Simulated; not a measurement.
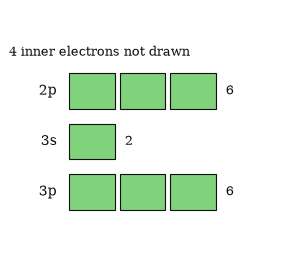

The outer shells as the input fills them: a box for each of the 2l + 1 orbitals, shaded by the share of the shell that is filled, with the electron count at the right.

Atomic calculation for Ti⁴⁺

The Ti⁴⁺ ion in the configuration [Ar]. Computed at this level: scalar-relativistic Kohn-Sham, PBEsol, spin-polarised, spherical densities, finite nucleus (the in-house radial solver).

## Input file
```
Z 22
configuration [Ar]
relativity scalar-relativistic
functional pbe_sol,pbe_sol
spin polarised
nucleus finite rms 3.5921 fm
c 137.035999084
```

Energies in input and log are in hartree, lengths in bohr (the nuclear radius in fm).

Hardware: 1 CPU thread, shared host.

## The program's output
```
1s      1   1.0000        -180.69435976
2s      1   1.0000         -21.74931471
2p      1   3.0000         -18.35266744
3s      1   1.0000          -4.17942826
3p      1   3.0000          -3.28184271
1s      2   1.0000        -180.69435976
2s      2   1.0000         -21.74931471
2p      2   3.0000         -18.35266744
3s      2   1.0000          -4.17942826
3p      2   3.0000          -3.28184271
Etot -849.2542786717979
Ekin 856.4236718840468
Encl -1984.5258006932409
Eh 318.34269176678947
Exc -39.4948416293934
err 2.004139191470658e-09
it 13
```

## Orbitals

```
orbital  occupation  energy (eV)  ⟨r⟩ (bohr)  outer maximum (bohr)
  1s up           1      −4916.9     0.06965                0.0456
1s down           1      −4916.9     0.06965                0.0456
2s down           1     −591.829      0.3252                 0.269
  2s up           1     −591.829      0.3252                 0.269
2p down           3     −499.402      0.2901                 0.220
  2p up           3     −499.402      0.2901                 0.220
  3s up           1     −113.728      0.9754                 0.858
3s down           1     −113.728      0.9754                 0.858
  3p up           3      −89.303       1.027                 0.882
3p down           3      −89.303       1.027                 0.882
```

## Slater integrals of the outer shells (hartree)

```
 integral   value
F0(3p,3p)  0.8783
F2(3p,3p)  0.4443
F0(3p,3s)  0.8994
G1(3p,3s)  0.6000
F0(3p,2p)  1.1878
F2(3p,2p)  0.2366
G0(3p,2p)  0.0940
G2(3p,2p)  0.0975
```

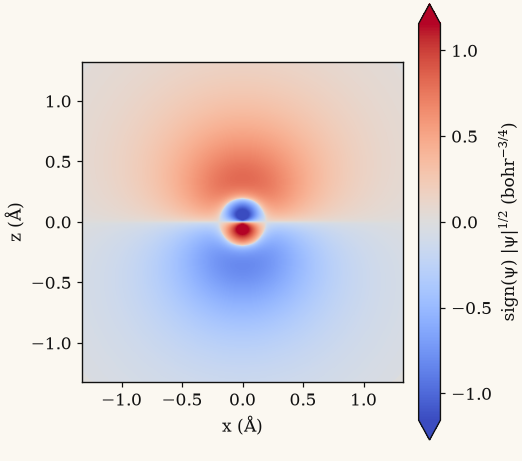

The 3p(z) orbital. The radial function comes from the spherical calculation and is multiplied by a real spherical harmonic; the overall sign is chosen so that the largest lobe of P(r) is positive; at the scalar-relativistic level it is the large component. In the xz plane through the nucleus, the colour gives the signed square root of ψ. (1 bohr = 0.529 Å.) It has the nodal plane xy and 1 radial node, at r = 0.368 bohr. The outermost maximum of P² lies at 0.882 bohr, ⟨r⟩ = 1.03 bohr, 90 % of the charge lies within 1.56 bohr, and the eigenvalue is −89.3 eV, with 6 electrons in the shell.

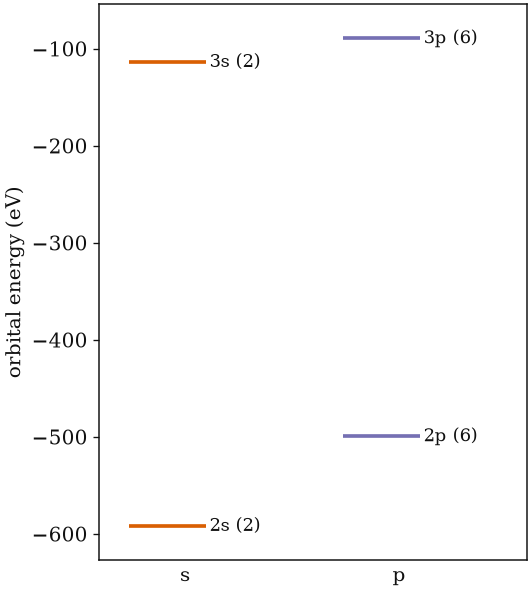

The outer levels are drawn by angular momentum (occupations in brackets). The highest occupied level is 3p at −89.3 eV. From the top down the occupied levels run 3p (−89.3 eV), 3s (−113.7 eV), 2p (−499.4 eV), 2s (−591.8 eV).

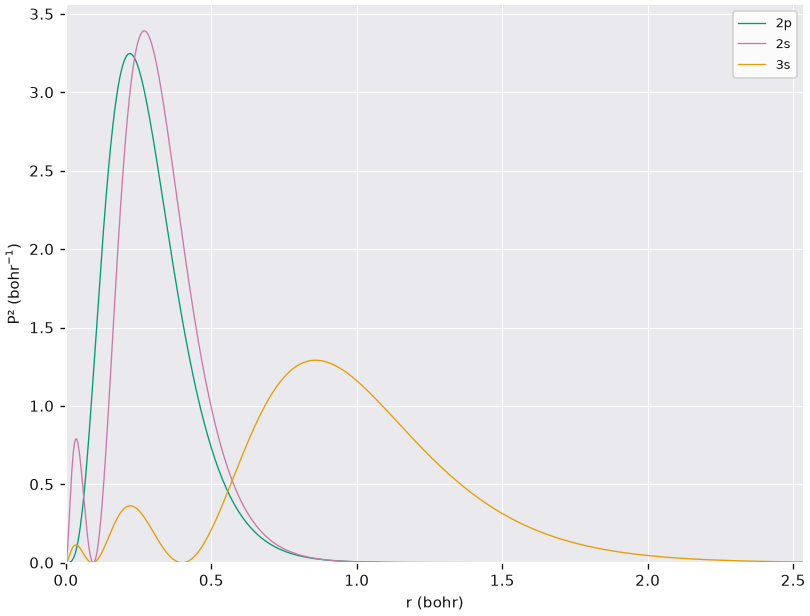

The radial probability densities P² of 3s, 2s and 2p. 2p: outer maximum at 0.220 bohr, ⟨r⟩ = 0.290 bohr, 0 nodes, eigenvalue −499.4 eV; 2s: outer maximum at 0.269 bohr, ⟨r⟩ = 0.325 bohr, 1 node, eigenvalue −591.8 eV; 3s: outer maximum at 0.858 bohr, ⟨r⟩ = 0.975 bohr, 2 nodes, eigenvalue −113.7 eV.

## Summary

- outcome: converged
- total energy: −849.254279 hartree
- kinetic energy: 856.423672 hartree
- electron–nucleus energy: −1984.5258 hartree
- Hartree energy: 318.342692 hartree
- exchange–correlation energy: −39.494842 hartree
- radius at density 0.001 e/bohr³: 2.52 bohr
- SCF iterations: 13

Run time: the run behind this needed 0.13 s of wall time on one thread (processor not recorded).
